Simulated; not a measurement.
# Na2MoO4 (Fd-3m): O_i (6-fold void), q = −1, part 2 of 2

One charge state (−1) of a self-interstitial in Na2MoO4 (Fd-3m), run in a cell of 56 host atoms with 1 O put in.

Plane-wave PAW DFT, PBEsol; relaxation and single points of a defect supercell at fixed charge in a uniform background.

So far: The structure; Relaxation, PBEsol.

### 2. Relaxation, PBEsol (continued)

Level of this step: plane-wave PAW DFT, PBEsol; relaxation of all atoms of a defect supercell at fixed charge in a uniform background.

The steps of the relaxation:

```tsv
step	energy less that of the first step (eV)	largest force component (eV/Å)
1	0.0000	6.5032
2	-3.1851	2.7788
3	-4.1687	0.5759
4	-4.3703	0.4070
5	-4.4517	0.5270
6	-4.5678	0.6347
7	-4.6820	0.3776
8	-4.7551	0.7924
9	-4.8206	0.7946
10	-4.8552	0.1899
11	-4.8169	0.7515
12	-4.8700	0.0679
13	-4.8722	0.0694
14	-4.8713	0.0887
15	-4.8737	0.0246
16	-4.8742	0.0650
17	-4.8746	0.0189
18	-4.8746	0.0189
```

Relaxation steps 11, 14 were tried and not accepted.

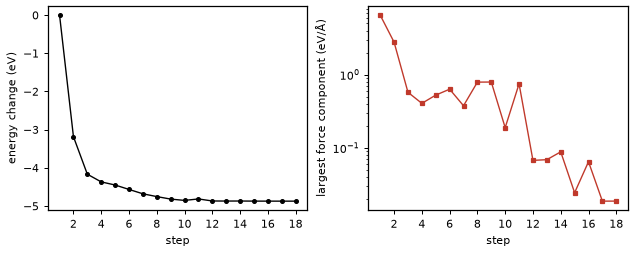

Energy and largest force along the relaxation.

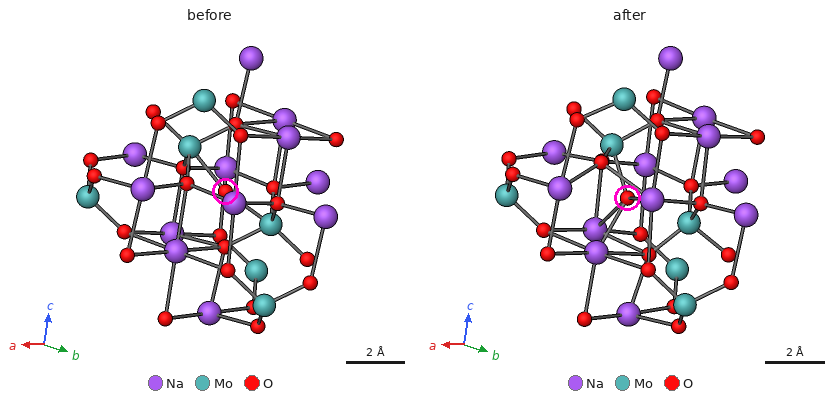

Before and after: the atoms that start within 5 Å of the centre. O57, which moves most, is ringed if it is among them.

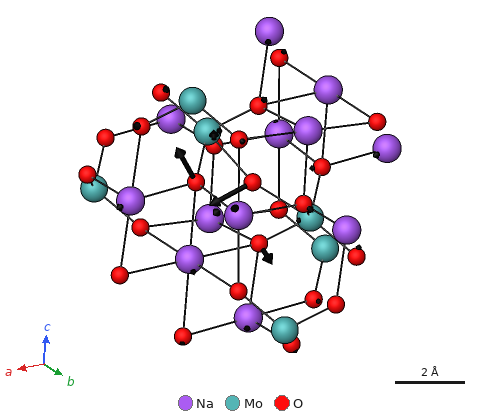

Displacements in the relaxation from the typed sites near the centre, exaggerated, the mean shift taken out; the longest in the cell stands for 0.83 Å.

The atoms that moved most (Å, from the sites as typed, ahead of the random displacement, the mean shift of all atoms taken out):

```tsv
atom	dx	dy	dz	length
O57	0.773	-0.074	-0.298	0.832
O36	0.439	-0.001	0.691	0.819
O54	-0.183	0.097	-0.315	0.377
O49	-0.091	-0.158	0.120	0.218
Na9	-0.001	0.122	0.122	0.173
Na8	-0.057	-0.156	0.012	0.166
Na11	-0.139	0.072	-0.037	0.161
O56	0.126	0.067	0.053	0.152
```

The largest force component ends at 0.0189 eV/Å, within the tolerance of 0.02 eV/Å. The energy fell by 4.87 eV, counted from the randomly displaced start.

Neighbours of O57 at the end:

```tsv
atom	distance (Å)
Mo20	1.936
O36	2.082
Na4	2.262
O54	2.364
Mo22	2.440
O49	2.547
Na8	2.567
O26	2.643
```

### 3. Levels and charges at this geometry

Defect states can disperse in a cell of this size, so the energy is taken again at a 2×2×2 shifted mesh, on the relaxed structure. This run also reports how far each state near the gap is spread, and the spin density at the nuclei.

The sampling is now a 2×2×2 shifted mesh.

qm1_M1.point/input.yaml reads:

```yaml
crystal:
  checkpoint: "../qm1_M1.relax.run"
  host: checkpoint
total_charge: -1
basis:
  ecutwfc: 420
  xc_grid: 2
hamiltonian:
  xc: pbesol
kpoints:
  mp_grid: { grid: [2, 2, 2], shift: [0.5, 0.5, 0.5] }
magnetization:
  spin_polarized: true
  initial_magnetization: 1
  spin_locking: { lock_magnetization: hard }
scf:
  occupations: { method: fermi_dirac, width: 0.01 }
  max_iter: 100
output:
  forces: true
  eigenvalues: true
  charged_corrections:
    epsilon: 2.94
    static_epsilon: 6.43
    defect_position: [0.397476, 0.625, 0.352524]
  eigenstates: { localisation: true }
  populations: true
  efg: {}
checkpoint:
  read: "../qm1_M1.relax.run"
  write: "../qm1_M1.point.run"
  compress: false
  write_wavefunctions: false
  write_every: 100000
```

The run is started by

```bash
$ dft run input.yaml --threads 4 --pin off --max-ram 7536MiB --backend cpu --events-out ev --progress --plain --runs-dir out
```

Numbers of over 12 decimals in the logs are rounded to 6 here.

The log of the run:

```text
[...]
crystal.checkpoint: the structure is that of <dir>, a `relax` run, at its step 18: its result, under pbesol at a charge of -1 e; 57 atoms read, 0 with a starting moment; crystal.structure_sha256 for this input is
Mo: output.efg is read without spin–orbit coupling, which moves field gradients at and beside such atoms by some per cent and up to a factor of two; PAW files take it under magnetization.noncollinear and magnetization.spin_orbit
[...]
Crystal: 57 atoms, lattice volume = 750.032 Å³
Basis set: ecut = 420 eV, 14771 PW (Γ), exchange–correlation on 128×128×128 points (8 copies of the dense FFT grid, shifted against one another)
Bands: 285, of which v1, the nominal top of the filled ones, is band 228 counted from 1 (227 counted from 0)
Symmetry: 1 space group operations
[...]
k-points: 4 of 8 (time reversal used)
[...]
Starting moments: Σ|m| = 1 μB on 57 of 57 sites; this step starts from the density that it was given
[...]
SCF iter   7: F=-81325.378616 eV  HF=-81325.378616 eV  |F-HF|=2.97e-9  |Δ(HF+E_count)|=  5.82e-11  Δρ=8.07e-7 (↑6.97e-7 ↓8.07e-7)  dr2=1.38e-8  dr2_m=9.58e-10  M=1.000 μB ∫|m|=1.167 μB  ethr=1.79e-11  ⟨swp⟩=3.0  Hψ=5056  notcnv=0
SCF 1 converged in 7 iterations: F = -81325.378616 eV  dr2 = 1.38e-8
[...]
SCF converged after 7 iterations
Stability checked in part: among states of this total moment the steps that led to this state did not find it unstable. No probe was made; neither looks for a lower state of another moment (fixed_total_moment; see scf.lower_state_search)
Magnetization: 1.0000 μB (228.0000 up, 227.0000 down)
Absolute magnetization: 1.1695 μB (∫|ρ↑−ρ↓|, with the PAW one-centre terms)
[...]
Per-site moments (μB) at R_I (Å): [(9.779419565935312e-5, 0.976572), (9.930117853433504e-5, 0.939581), (0.000199058, 0.952330), [... 54 left out ...]
Free energy (F): -81325.378616 eV
[...]
Internal energy: -81325.378616 eV  (E = F + TS)
E sigma→0 (E₀):  -81325.378616 eV
Fermi energy:    6.524594 (↑ 7.285497, ↓ 6.272511) eV
[...]
--- Forces (eV/Å), atoms counted from 1 ---
  atom   1  Na    -0.00085492    -0.00004655     0.00032921
  atom   2  Na     0.00270981    -0.00089569    -0.00243864
  [... 6 atoms left out ...]
  atom   9  Na     0.00107817     0.00093591     0.00032514
  [... 10 atoms left out ...]
  atom  20  Mo     0.01702130     0.03230994    -0.01882148
  [... 1 atom left out ...]
  atom  22  Mo    -0.01268707    -0.00280322    -0.00349235
  [... 3 atoms left out ...]
  atom  26  O     -0.00048557    -0.00637202    -0.00144817
  [... 3 atoms left out ...]
  atom  30  O      0.00270337    -0.00527250    -0.00936202
  [... 5 atoms left out ...]
  atom  36  O     -0.00053664    -0.00200483     0.01283696
  [... 5 atoms left out ...]
  atom  42  O      0.00377838     0.00234681     0.00285925
  [... 6 atoms left out ...]
  atom  49  O      0.00258967     0.00493735     0.00940836
  [... 4 atoms left out ...]
  atom  54  O     -0.00109396     0.00033858     0.00761268
  [... 2 atoms left out ...]
  atom  57  O     -0.01391339    -0.00955856     0.00305057
  max |Σ_I F_I| component: 1.89e-4 eV/Å
--- PAW observables at the nuclei: V_zz in 10²¹ V/m², potentials from the cell's mean, atoms counted from 1 ---
  [... 16 lines on atoms farther from the defect left out ...]
  atom   9  Na V_zz =    +0.830664   η = 0.4471   by run symmetry: allowed
            electrostatic potential = -978.775262 V   contact ρ = 5875.996545 e/Å³   contact ρ_s (e/Å³): all electrons -0.008591, valence -0.008399
  [... 20 lines on atoms farther from the defect left out ...]
  atom  20  Mo V_zz =   +13.064113   η = 0.6458   by run symmetry: allowed
[...]
atom  22  Mo V_zz =    -9.617813   η = 0.5434   by run symmetry: allowed
[...]
atom  26  O  V_zz =    +2.789814   η = 0.7109   by run symmetry: allowed
[...]
atom  30  O  V_zz =    +2.944877   η = 0.4201   by run symmetry: allowed
[...]
atom  36  O  V_zz =    +7.555992   η = 0.7316   by run symmetry: allowed
[...]
atom  42  O  V_zz =    +2.456481   η = 0.5755   by run symmetry: allowed
[...]
atom  49  O  V_zz =    +2.772021   η = 0.9763   by run symmetry: allowed
[...]
atom  54  O  V_zz =    +2.364531   η = 0.7354   by run symmetry: allowed
[...]
atom  57  O  V_zz =    +9.512265   η = 0.3931   by run symmetry: allowed
[...]
--- Charged-cell corrections in eV (Makov–Payne, q = -1.000 e, ε = 2.940 of the electrons, 6.430 with the ions) ---
[...]
E_corr1          = +0.764750  (monopole, q²α_M/2εL)
  F Makov-Payne    = n/a  (the rows are of the electrons' constant alone; dft place-levels tells what screens the charge)
[...]
--- Band table (eV; the first three rows and the last of 8) ---
[...]
[... further k-points left out ...]
--- Löwdin populations: 57 sites ---
  site symbol       q [e]    m [muB]
     0     Na      8.2600     0.0001
     1     Na      8.2632    -0.0000
  [... 6 atoms left out ...]
     8     Na      8.2605    -0.0002
  [... 10 atoms left out ...]
    19     Mo     12.4135    -0.0464
  [... 1 atom left out ...]
    21     Mo     12.4314    -0.0052
  [... 3 atoms left out ...]
    25      O      6.7320    -0.0016
  [... 3 atoms left out ...]
    29      O      6.7357    -0.0024
  [... 5 atoms left out ...]
    35      O      6.6331     0.4907
  [... 5 atoms left out ...]
    41      O      6.7177     0.0014
  [... 6 atoms left out ...]
    48      O      6.7616     0.0026
  [... 4 atoms left out ...]
    53      O      6.6903     0.0591
  [... 2 atoms left out ...]
    56      O      6.6536     0.4701
  spilling = 0.004717 (of n_electrons = 455.000000)
```

It took 3.2 min on 4 threads of Arm Neoverse N1, shared host; peak memory 4.3 GiB.

Reading the cycles: dr2 is the Hartree energy of the density residual (eV), the measure of convergence; HF is the Harris–Foulkes estimate of the energy, which meets the free energy F at convergence.

Under PBEsol at a 2×2×2 shifted mesh the largest force component on this structure is 0.03 eV/Å.

From eigenstates.tsv, first k-point; energies on the run's zero. The participation number counts the atoms that a state is spread over, of 57; bands count from 0.

```tsv
spin	band	energy (eV)	occupation	participation	largest share on	share
down	221	4.327	1.00	13.8	O49	0.14
down	222	4.446	1.00	5.8	O39	0.32
down	223	4.502	1.00	13.8	O26	0.14
down	224	4.750	1.00	6.3	O36	0.29
down	225	5.001	1.00	6.0	O39	0.26
down	226	5.395	1.00	4.5	O57	0.37
down	227	7.138	0.00	3.1	O36	0.40
down	228	8.664	0.00	12.0	Mo22	0.23
down	229	8.705	0.00	15.1	Mo24	0.16
down	230	8.717	0.00	14.9	Mo23	0.16
down	231	8.748	0.00	15.6	Mo23	0.15
up	222	4.383	1.00	15.6	O49	0.13
up	223	4.413	1.00	11.1	O49	0.17
up	224	4.514	1.00	8.5	O36	0.22
up	225	4.803	1.00	6.9	O39	0.23
up	226	5.135	1.00	5.6	O57	0.32
up	227	5.892	1.00	3.6	O57	0.37
up	228	8.662	0.00	12.0	Mo22	0.23
up	229	8.703	0.00	15.0	Mo24	0.16
up	230	8.715	0.00	15.0	Mo23	0.16
up	231	8.745	0.00	16.1	Mo23	0.15
up	232	8.765	0.00	17.9	Mo17	0.12
```

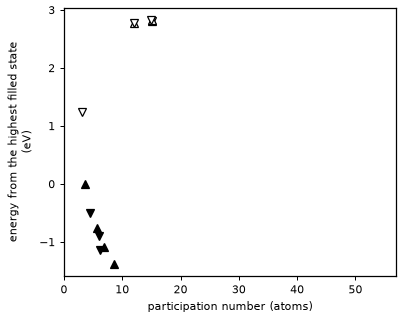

States next to the filling edge at the first k-point: energy against spread. Filled marks are occupied, open marks empty; triangles up and down are the spins.

Under PBEsol at the first k-point of a 2×2×2 shifted mesh, the highest filled state is spin up, spread over 4 of 57 atoms, and the lowest empty one, 1.25 eV above it, is spin down, spread over 3 of 57 atoms.

Valence electrons by atom (Löwdin), nearest atoms first, with the excess over far atoms of the same element, which can also hold differences between inequivalent host sites (the log counts sites from 0):

```tsv
atom	distance from the centre (Å)	electrons	excess
O57	0.83	6.654	-0.048
Mo22	1.93	12.431	0.001
Mo20	1.93	12.413	-0.017
O42	2.27	6.718	0.016
O26	2.32	6.732	0.030
O54	2.33	6.690	-0.012
O49	2.37	6.762	0.060
O30	2.43	6.736	0.034
```

The largest moments in the atoms' spheres: O36 0.42, O57 0.41, O54 0.05, O56 0.02, Mo20 -0.02, O39 0.01 μB.

Contact couplings A = (2/3) μ0 ge μB gN μN ρs / (2S h), for each element's most abundant magnetic isotope:

```tsv
atom	isotope	distance from the centre (Å)	contact spin density (e/Å³)	A (MHz)
O57	17O	0.83	0.322	-29.0
O36	17O	2.60	0.307	-27.6
Mo20	95Mo	1.93	-0.402	17.4
O54	17O	2.33	0.102	-9.2
O56	17O	5.09	0.0965	-8.7
Na8	23Na	2.92	-0.0416	-7.3
Na4	23Na	2.98	-0.0263	-4.6
Na16	23Na	4.48	-0.0168	-3.0
Mo22	95Mo	1.93	-0.0651	2.8
O39	17O	3.73	0.0271	-2.4
```

### 4. Summary of results

```yaml
charge: −1
total_moment: 1.00 μB, locked in the input
energy_gained_in_the_first_finished_relaxation_of_this_state_as_set_up: 4.87 eV, from the start as set up
largest_displacement_from_the_places_given_at_the_start: 0.83 Å
neighbours_of_o57: Mo 1.94, O 2.08, Na 2.26, O 2.36, Mo 2.44, O 2.55, Na 2.57 Å
highest_filled_state_at_the_first_k_point: spin up, spread over 4 of 57 atoms
lowest_empty_state_at_the_first_k_point: 1.25 eV above it, spin down, spread over 3 of 57 atoms
largest_moment_in_an_atom_s_sphere: 0.42 μB on O36; 1 other comes within a tenth of that
largest_contact_hyperfine_coupling: -29 MHz (17O, O57)
```

**Reading.** At charge −1 the cell relaxes by 4.87 eV from its start (a figure that depends in part on that start) in its first finished relaxation; after the last one (PBEsol) atoms stand up to 0.83 Å from the places given at the start; at the first k-point the highest filled state is spread over 4 of 57 atoms and the lowest empty one lies 1.25 eV above it. The energy fell by 4.875 eV from the randomly displaced start; against the sites as typed, O57 ends farthest off, by 0.83 Å, once the mean shift is taken out. O57 ends 0.83 Å from where it was put, so the defect's name tells the start alone. What this leaves open: PBEsol makes the gap too small and tends to spread out bound carriers.

[Logs are printed without paths, hosts, clocks, repeated set-up lines and the standing remarks that a program may print on its own settings, such as how far it seeks lower states.]

[Hosts, paths, dates, database ids (printed as entryN), source tags and the programs' standing remarks are cut or masked in the printed files.]

[A defect's name tells the site on which it was built; relaxed atoms can leave that site.]

[For some hosts the program warned that the k-mesh of the response run may be too coarse for force constants and the static dielectric constant; such warnings are not shown here.]
